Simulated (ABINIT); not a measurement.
# A GW run on CaF2 (Fluorite) in ABINIT, with inputs changed, part 2 of 2

A base run on CaF2 (Fluorite), then changed inputs.

ABINIT 10.8.3; PBE and many-body steps on it, plane waves. Known limits of the many-body steps: not at the basis limit; coarse k mesh.

So far. Step 5 (Broadening of the poles): Against G0W0 in ABINIT (4×4×4 mesh, 87 bands, screening to 163.3 eV, Godby-Needs plasmon pole), the gap moves by +0.000 eV. Step 6 (No symmetry in the self-energy): Against G0W0 in ABINIT (4×4×4 mesh, 87 bands, screening to 163.3 eV, Godby-Needs plasmon pole), the gap moves by +0.000 eV.

## (7) Exchange cutoff

Level of this step: G0W0 on PBE, plane waves, norm-conserving pseudopotentials (ABINIT).

Input file run.abi:

```
acell 3*1.0 Angstrom
rprim 
  0.000000000000 2.731000000000 2.731000000000
  2.731000000000 0.000000000000 2.731000000000
  2.731000000000 2.731000000000 -0.000000000000
ntypat 2
znucl 20 9
natom 3
typat 1 2 2
xred 
  0.000000000000 0.000000000000 0.000000000000
  0.250000000000 0.250000000000 0.250000000000
  0.750000000000 0.750000000000 0.750000000000
pp_dirpath "pseudos"
pseudos "Ca.upf, F.upf"
ecut 36
ngkpt 4 4 4
nshiftk 1
shiftk 0 0 0
kptopt 1
chksymbreak 0
istwfk *1
occopt 1
irdwfk 1
optdriver 4
nband 87
gwcalctyp 0
ecutsigx 72
symsigma 1
nkptgw 2
kptgw 
  0.5000000000 0.5000000000 0.0000000000
  0.0000000000 0.0000000000 0.0000000000
bdgw 
  10 14
  10 15
ecuteps 6
irdscr 1
ppmodel 1
indata_prefix "in"
outdata_prefix "out"
tmpdata_prefix "tmp"
```

Started as:

```
$ OMP_NUM_THREADS=1 mpirun -n 4 abinit run.abi > log
```

The log of the run:

```text
.Version 10.8.3 of ABINIT. v10.8.2 released Aug 2026.

 Symmetries : space group Fm -3 m (#225); Bravais cF (face-center cubic)
[... echo of the input left out ...]
== DATASET  1 ==================================================================
-   mpi_nproc: 4, omp_nthreads: 1 (-1 if OMP is not activated)

--- !DatasetInfo
iteration_state: {dtset: 1, }
dimensions: {natom: 3, nkpt: 8, mband: 87, nsppol: 1, nspinor: 1, nspden: 1, mpw: 2874, }
cutoff_energies: {ecut:  36.0, pawecutdg:  -1.0, }
electrons: {nelect:   2.40000000E+01, charge:   0.00000000E+00, occopt:   1.00000000E+00, tsmear:   1.00000000E-02, }

 SIGMA: Calculation of the GW corrections

 Based on a program developped by R.W. Godby, V. Olevano, G. Onida, and L. Reining.
 Incorporated in ABINIT by V. Olevano, G.-M. Rignanese, and M. Torrent.
.Using double precision arithmetic ; gwpc =  8

[... cell and pseudopotentials left out ...]
--------------------------------------------------------------------------------

 ==== K-mesh for the wavefunctions ====
 Number of points in the irreducible wedge :     8
[... list of points left out ...]
 Together with 48 symmetry operations and time-reversal symmetry
 yields    64 points in the full Brillouin Zone.

 ==== Q-mesh for screening function ====
 Number of points in the irreducible wedge :     8
[... list of points left out ...]
 Together with 48 symmetry operations and time-reversal symmetry
 yields    64 points in the full Brillouin Zone.

 vcoul_init : cutoff-mode = AUXILIARY_FUNCTION
 q-points for optical limit:   1
     1)      0.000010    0.000020    0.000030
 setmesh: FFT mesh size selected  =    48x   48x   48
          total number of points  =       110592

 Number of electrons calculated from density =   24.0000; Expected =   24.0000
[...]
number of omega for Sigma on real axis              0
 max omega for Sigma on real axis  [eV]           0.00
 zcut for avoiding poles [eV]                     0.10

 EPSILON^-1 parameters (SCR file):
 dimension of the eps^-1 matrix on file            181
 dimension of the eps^-1 matrix used               181
 number of plane-waves for wavefunctions          2741
 number of bands                                    87
 number of q-points in IBZ                           8
 number of frequencies                               2
 number of real frequencies                          1
 number of imag frequencies                          1

 matrix elements of self-energy operator (all in [eV])

 Perturbative Calculation

--- !SelfEnergy_ee
iteration_state: {dtset: 1, }
kpoint     : [   0.500,    0.500,    0.000, ]
spin       : 1
KS_gap     :    8.145
QP_gap     :   12.520
Delta_QP_KS:    4.375
data: !SigmaeeData |
     Band     E0 <VxcDFT>   SigX SigC(E0)      Z dSigC/dE  Sig(E)    E-E0       E
       10   0.851 -22.573 -30.066   5.070   0.818  -0.223 -24.555  -1.982  -1.131
       11   0.851 -22.573 -30.066   5.070   0.818  -0.223 -24.555  -1.982  -1.131
       12   1.210 -23.182 -30.702   5.160   0.817  -0.224 -25.110  -1.928  -0.719
[...]
--- !SelfEnergy_ee
iteration_state: {dtset: 1, }
kpoint     : [   0.000,    0.000,    0.000, ]
spin       : 1
KS_gap     :    7.585
QP_gap     :   10.570
Delta_QP_KS:    2.985
data: !SigmaeeData |
     Band     E0 <VxcDFT>   SigX SigC(E0)      Z dSigC/dE  Sig(E)    E-E0       E
[...]
14  10.399 -14.763  -7.258  -3.753   0.876  -0.142 -11.477   3.286  13.686
       15  10.399 -14.763  -7.258  -3.753   0.876  -0.142 -11.477   3.286  13.686

== END DATASET(S) ==============================================================
================================================================================

 -outvars: echo values of variables after computation  --------
           etotal      0.0000000000E+00
            nband          87
             nkpt           8
          spgroup         225
 [... the other variables as echoed above ...]

 Calculation completed.
```

Run time: 7.7 s. Hardware: 4 MPI ranks of Arm Neoverse V1, shared host; peak memory 0.97 GiB.

Numbers from this step:

```
G0W0 gap on the points computed              : 10.25 eV
starting gap on the mesh                     : 7.332 eV
k of the valence top                         : 0.5, 0.5, 0
k of the conduction bottom                   : 0, 0, 0
Z at the valence top                         : 0.817
Z at the conduction bottom                   : 0.891
least direct G0W0 gap on the computed points : 10.57 eV
```

## (8) Smaller part of the screening matrix

Edit run.abi of step 7 so:

```diff
@@ -27,3 +27,3 @@
 gwcalctyp 0
-ecutsigx 72
+ecutsigx 36
 symsigma 1
@@ -36,3 +36,3 @@
   10 15
-ecuteps 6
+ecuteps 3
 irdscr 1
```

The log of the run:

```text
.Version 10.8.3 of ABINIT. v10.8.2 released Aug 2026.

 Symmetries : space group Fm -3 m (#225); Bravais cF (face-center cubic)
[... echo of the input left out ...]
== DATASET  1 ==================================================================
-   mpi_nproc: 4, omp_nthreads: 1 (-1 if OMP is not activated)

--- !DatasetInfo
iteration_state: {dtset: 1, }
dimensions: {natom: 3, nkpt: 8, mband: 87, nsppol: 1, nspinor: 1, nspden: 1, mpw: 2874, }
cutoff_energies: {ecut:  36.0, pawecutdg:  -1.0, }
electrons: {nelect:   2.40000000E+01, charge:   0.00000000E+00, occopt:   1.00000000E+00, tsmear:   1.00000000E-02, }

 SIGMA: Calculation of the GW corrections

 Based on a program developped by R.W. Godby, V. Olevano, G. Onida, and L. Reining.
 Incorporated in ABINIT by V. Olevano, G.-M. Rignanese, and M. Torrent.
.Using double precision arithmetic ; gwpc =  8

[... cell and pseudopotentials left out ...]
--------------------------------------------------------------------------------

 ==== K-mesh for the wavefunctions ====
 Number of points in the irreducible wedge :     8
[... list of points left out ...]
 Together with 48 symmetry operations and time-reversal symmetry
 yields    64 points in the full Brillouin Zone.

 ==== Q-mesh for screening function ====
 Number of points in the irreducible wedge :     8
[... list of points left out ...]
 Together with 48 symmetry operations and time-reversal symmetry
 yields    64 points in the full Brillouin Zone.

 vcoul_init : cutoff-mode = AUXILIARY_FUNCTION
 q-points for optical limit:   1
     1)      0.000010    0.000020    0.000030
 setmesh: FFT mesh size selected  =    40x   40x   40
          total number of points  =        64000

 Number of electrons calculated from density =   24.0000; Expected =   24.0000
[...]
number of omega for Sigma on real axis              0
 max omega for Sigma on real axis  [eV]           0.00
 zcut for avoiding poles [eV]                     0.10

 EPSILON^-1 parameters (SCR file):
 dimension of the eps^-1 matrix on file            181
 dimension of the eps^-1 matrix used                65
 number of plane-waves for wavefunctions          2741
 number of bands                                    87
 number of q-points in IBZ                           8
 number of frequencies                               2
 number of real frequencies                          1
 number of imag frequencies                          1

 matrix elements of self-energy operator (all in [eV])

 Perturbative Calculation

--- !SelfEnergy_ee
iteration_state: {dtset: 1, }
kpoint     : [   0.500,    0.500,    0.000, ]
spin       : 1
KS_gap     :    8.145
QP_gap     :   12.847
Delta_QP_KS:    4.702
data: !SigmaeeData |
     Band     E0 <VxcDFT>   SigX SigC(E0)      Z dSigC/dE  Sig(E)    E-E0       E
       10   0.851 -22.573 -30.056   4.629   0.833  -0.200 -24.951  -2.378  -1.527
       11   0.851 -22.573 -30.056   4.629   0.833  -0.200 -24.951  -2.378  -1.527
       12   1.210 -23.182 -30.691   4.705   0.833  -0.200 -25.519  -2.337  -1.127
[...]
--- !SelfEnergy_ee
iteration_state: {dtset: 1, }
kpoint     : [   0.000,    0.000,    0.000, ]
spin       : 1
KS_gap     :    7.585
QP_gap     :   10.837
Delta_QP_KS:    3.253
data: !SigmaeeData |
     Band     E0 <VxcDFT>   SigX SigC(E0)      Z dSigC/dE  Sig(E)    E-E0       E
[...]
14  10.399 -14.763  -7.258  -3.828   0.879  -0.137 -11.530   3.233  13.633
       15  10.399 -14.763  -7.258  -3.828   0.879  -0.137 -11.530   3.233  13.633

== END DATASET(S) ==============================================================
================================================================================

 -outvars: echo values of variables after computation  --------
           etotal      0.0000000000E+00
            nband          87
             nkpt           8
          spgroup         225
 [... the other variables as echoed above ...]

 Calculation completed.
```

The job ended after 3.5 s (4 MPI ranks; peak memory 0.56 GiB; 14 s of CPU time).

This step gave:

```
G0W0 gap on the points computed              : 10.53 eV
starting gap on the mesh                     : 7.332 eV
k of the valence top                         : 0.5, 0.5, 0
k of the conduction bottom                   : 0, 0, 0
Z at the valence top                         : 0.833
Z at the conduction bottom                   : 0.894
least direct G0W0 gap on the computed points : 10.84 eV
```

## (9) Contour deformation on a plasmon-pole file

Edit run.abi of step 8 so:

```diff
@@ -26,3 +26,3 @@
 nband 87
-gwcalctyp 0
+gwcalctyp 2
 ecutsigx 36
@@ -36,5 +36,4 @@
   10 15
-ecuteps 3
+ecuteps 6
 irdscr 1
-ppmodel 1
 indata_prefix "in"
```

The log of the run:

```text
.Version 10.8.3 of ABINIT. v10.8.2 released Aug 2026.

 Symmetries : space group Fm -3 m (#225); Bravais cF (face-center cubic)
================================================================================
 Values of the parameters that define the memory need of the present run
     intxc =       0    ionmov =       0      iscf =       7    lmnmax =       6
     lnmax =       6     mgfft =      40  mpssoang =       3    mqgrid =    3001
     natom =       3  nloc_mem =       1    nspden =       1   nspinor =       1
    nsppol =       1      nsym =      48    n1xccc =    2501    ntypat =       2
    occopt =       1   xclevel =       2
-    mband =          87        mffmem =           1         mkmem =           2
       mpw =        2874          nfft =       64000          nkpt =           8
================================================================================
  Rough estimation (10% accuracy) of disk space for files :
================================================================================

--------------------------------------------------------------------------------
------------- Echo of variables that govern the present computation ------------
--------------------------------------------------------------------------------
 -outvars: echo values of preprocessed input variables --------
            acell      1.8897261259E+00  1.8897261259E+00  1.8897261259E+00 Bohr

             bdgw          10      14      10      15
      chksymbreak           0
             ecut      3.60000000E+01 Hartree
          ecuteps      6.00000000E+00 Hartree
         ecutsigx      3.60000000E+01 Hartree
          ecutwfn      3.60000000E+01 Hartree
-          fftalg         312
        gwcalctyp           2
           irdscr           1
[...]
setmesh: FFT mesh size selected  =    40x   40x   40
          total number of points  =        64000

 Number of electrons calculated from density =   24.0000; Expected =   24.0000
 average of density, n =  0.087301
 r_s =    1.3984
 omega_plasma =   28.5013 [eV]

 === KS Band Gaps ===
  >>>> For spin  1
   Minimum direct gap =   7.5850 [eV], located at k-point      :   0.0000  0.0000  0.0000
   Fundamental gap    =   7.3322 [eV], Top of valence bands at :   0.5000  0.5000  0.0000
                                       Bottom of conduction at :   0.0000  0.0000  0.0000
 SIGMA fundamental parameters:
 CONTOUR DEFORMATION
 number of plane-waves for SigmaX                 2741
 number of plane-waves for SigmaC and W            181
 number of plane-waves for wavefunctions          2741
 number of bands                                    87
 number of independent spin polarizations            1
 number of spinorial components                      1
 number of k-points in IBZ                           8
 number of q-points in IBZ                           8
 number of symmetry operations                      48
 number of k-points in BZ                           64
 number of q-points in BZ                           64
 number of frequencies for dSigma/dE                 9
 frequency step for dSigma/dE [eV]                0.25
 number of omega for Sigma on real axis              0
 max omega for Sigma on real axis  [eV]           0.00
 zcut for avoiding poles [eV]                     0.10

 EPSILON^-1 parameters (SCR file):
 dimension of the eps^-1 matrix on file            181
 dimension of the eps^-1 matrix used               181
 number of plane-waves for wavefunctions          2741
 number of bands                                    87
 number of q-points in IBZ                           8
 number of frequencies                               2
 number of real frequencies                          1
 number of imag frequencies                          1

 matrix elements of self-energy operator (all in [eV])

 Perturbative Calculation

--- !ERROR
message: |
    Fatal error

--- !ERROR
message: |
    Fatal error

--- from the log ---
Fatal error
```

It took 2.7 s on 4 MPI ranks; peak memory 0.16 GiB.

The run stopped with an error after 2.7 s.

The fault put into this input: contour deformation on a plasmon-pole file.

## (10) Exchange cutoff of one hartree

Edit run.abi of step 9 so:

```diff
@@ -26,4 +26,4 @@
 nband 87
-gwcalctyp 2
-ecutsigx 36
+gwcalctyp 0
+ecutsigx 1
 symsigma 1
@@ -38,2 +38,3 @@
 irdscr 1
+ppmodel 1
 indata_prefix "in"
```

The log of the run:

```text
.Version 10.8.3 of ABINIT. v10.8.2 released Aug 2026.

 Symmetries : space group Fm -3 m (#225); Bravais cF (face-center cubic)
[... echo of the input left out ...]
== DATASET  1 ==================================================================
-   mpi_nproc: 4, omp_nthreads: 1 (-1 if OMP is not activated)

--- !DatasetInfo
iteration_state: {dtset: 1, }
dimensions: {natom: 3, nkpt: 8, mband: 87, nsppol: 1, nspinor: 1, nspden: 1, mpw: 2874, }
cutoff_energies: {ecut:  36.0, pawecutdg:  -1.0, }
electrons: {nelect:   2.40000000E+01, charge:   0.00000000E+00, occopt:   1.00000000E+00, tsmear:   1.00000000E-02, }

 SIGMA: Calculation of the GW corrections

 Based on a program developped by R.W. Godby, V. Olevano, G. Onida, and L. Reining.
 Incorporated in ABINIT by V. Olevano, G.-M. Rignanese, and M. Torrent.
.Using double precision arithmetic ; gwpc =  8

[... cell and pseudopotentials left out ...]
--------------------------------------------------------------------------------

 ==== K-mesh for the wavefunctions ====
 Number of points in the irreducible wedge :     8
[... list of points left out ...]
 Together with 48 symmetry operations and time-reversal symmetry
 yields    64 points in the full Brillouin Zone.

 ==== Q-mesh for screening function ====
 Number of points in the irreducible wedge :     8
[... list of points left out ...]
 Together with 48 symmetry operations and time-reversal symmetry
 yields    64 points in the full Brillouin Zone.

 vcoul_init : cutoff-mode = AUXILIARY_FUNCTION
 q-points for optical limit:   1
     1)      0.000010    0.000020    0.000030
 setmesh: FFT mesh size selected  =    24x   24x   24
          total number of points  =        13824

 Number of electrons calculated from density =   24.0000; Expected =   24.0000
[...]
number of omega for Sigma on real axis              0
 max omega for Sigma on real axis  [eV]           0.00
 zcut for avoiding poles [eV]                     0.10

 EPSILON^-1 parameters (SCR file):
 dimension of the eps^-1 matrix on file            181
 dimension of the eps^-1 matrix used                15
 number of plane-waves for wavefunctions          2741
 number of bands                                    87
 number of q-points in IBZ                           8
 number of frequencies                               2
 number of real frequencies                          1
 number of imag frequencies                          1

 matrix elements of self-energy operator (all in [eV])

 Perturbative Calculation

--- !SelfEnergy_ee
iteration_state: {dtset: 1, }
kpoint     : [   0.500,    0.500,    0.000, ]
spin       : 1
KS_gap     :    8.145
QP_gap     :    7.908
Delta_QP_KS:   -0.236
data: !SigmaeeData |
     Band     E0 <VxcDFT>   SigX SigC(E0)      Z dSigC/dE  Sig(E)    E-E0       E
       10   0.851 -22.573 -18.932   3.422   0.874  -0.144 -16.396   6.176   7.027
       11   0.851 -22.573 -18.932   3.422   0.874  -0.144 -16.396   6.176   7.027
       12   1.210 -23.182 -19.084   3.445   0.876  -0.142 -16.576   6.606   7.816
[...]
--- !SelfEnergy_ee
iteration_state: {dtset: 1, }
kpoint     : [   0.000,    0.000,    0.000, ]
spin       : 1
KS_gap     :    7.585
QP_gap     :    4.988
Delta_QP_KS:   -2.597
data: !SigmaeeData |
     Band     E0 <VxcDFT>   SigX SigC(E0)      Z dSigC/dE  Sig(E)    E-E0       E
[...]
14  10.399 -14.763  -2.622  -3.597   0.887  -0.128  -7.187   7.576  17.976
       15  10.399 -14.763  -2.622  -3.597   0.887  -0.128  -7.187   7.576  17.976

== END DATASET(S) ==============================================================
================================================================================

 -outvars: echo values of variables after computation  --------
           etotal      0.0000000000E+00
            nband          87
             nkpt           8
          spgroup         225
 [... the other variables as echoed above ...]

 Calculation completed.
```

Wall time 2.9 s (4 MPI ranks); peak memory 0.13 GiB.

The run ended normally, though the input holds a fault or crude settings.

The fault put into this input: exchange cutoff of one hartree. It printed a gap of 4.40 eV, an artefact of the input.

## (11) Side by side

Times are wall times on 4 MPI ranks of Arm Neoverse V1, shared host, good to a factor of about two. A run's time includes the screening step that it read.

```tsv
run	mesh	bands	screening cutoff (eV)	DFT gap (eV)	gap on the mesh (eV)	direct (eV)	ε∞ used	time
base	4×4×4	87	163.3	7.332	10.237	10.561	2.18	27 s
scissors in G	4×4×4	87	163.3	7.332	10.277	10.602	2.18	26 s
broadening of the poles	4×4×4	87	163.3	7.332	10.237	10.561	2.18	27 s
no symmetry in the self-energy	4×4×4	87	163.3	7.332	10.237	10.561	2.18	51 s
exchange cutoff	4×4×4	87	163.3	7.332	10.246	10.570	2.18	27 s
smaller part of the screening matrix	4×4×4	87	81.6	7.332	10.527	10.837	2.18	23 s
```

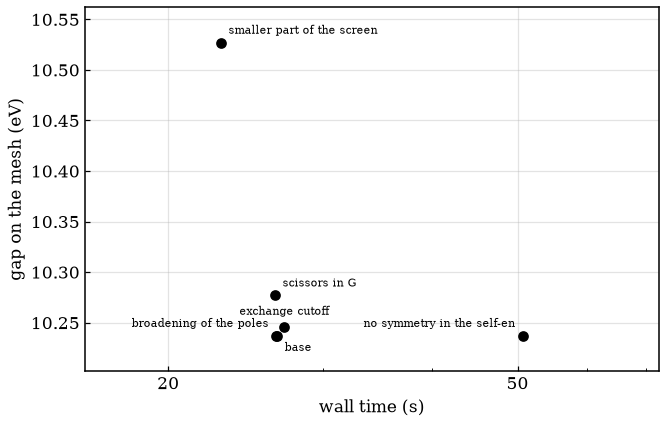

Result against wall time.

## (12) Outcome

```yaml
base: 10.237 eV
scissors_in_g: 10.277 eV
broadening_of_the_poles: 10.237 eV
no_symmetry_in_the_self_energy: 10.237 eV
exchange_cutoff: 10.246 eV
smaller_part_of_the_screening_matrix: 10.527 eV
known_limits: not at the basis limit; coarse k mesh
```

Scissors in G: +0.040 eV against base (keys changed: mbpt_sciss). Broadening of the poles: no change against base (keys changed: zcut). No symmetry in the self-energy: no change against base (keys changed: symsigma). Exchange cutoff: +0.009 eV against base (keys changed: ecutsigx). Smaller part of the screening matrix: +0.290 eV against base (keys changed: ecuteps). Bands and cutoff are finite, so the gap is not at the basis limit. The miss can reach some tenths of an eV and take either sign; the mesh is an error of its own. In the G0W0 runs levels were corrected at 2 k points alone, so a gap called «on the mesh» is the least over those, and an edge elsewhere would be missed. The 4×4×4 mesh is coarse for this cell, which bears on the long-range parts of exchange and screening.

[Paths, hosts, dates, memory and timing lines, banners, echoed tables and standing remarks are left out of the program output.]

[Logs are printed without paths, hosts, clocks, repeated set-up lines and the standing remarks that a program may print on its own settings, such as how far it seeks lower states.]

[Runs of the session that timed out or met a known fault of the program may be left out.]

[Hosts, paths, dates, database ids (printed as entryN), source tags and the programs' standing remarks are cut or masked in the printed files.]

[G0W0 gaps are taken among the corrected bands and points alone; a level outside them can change the order at an edge.]

[Where the unnamed code stands beside ABINIT at settings called matched, ABINIT's density can come from a denser mesh and the files from another edition; pairs whose starting gaps differed by over 0.03 eV were left out, so agreement reads better than it is.]
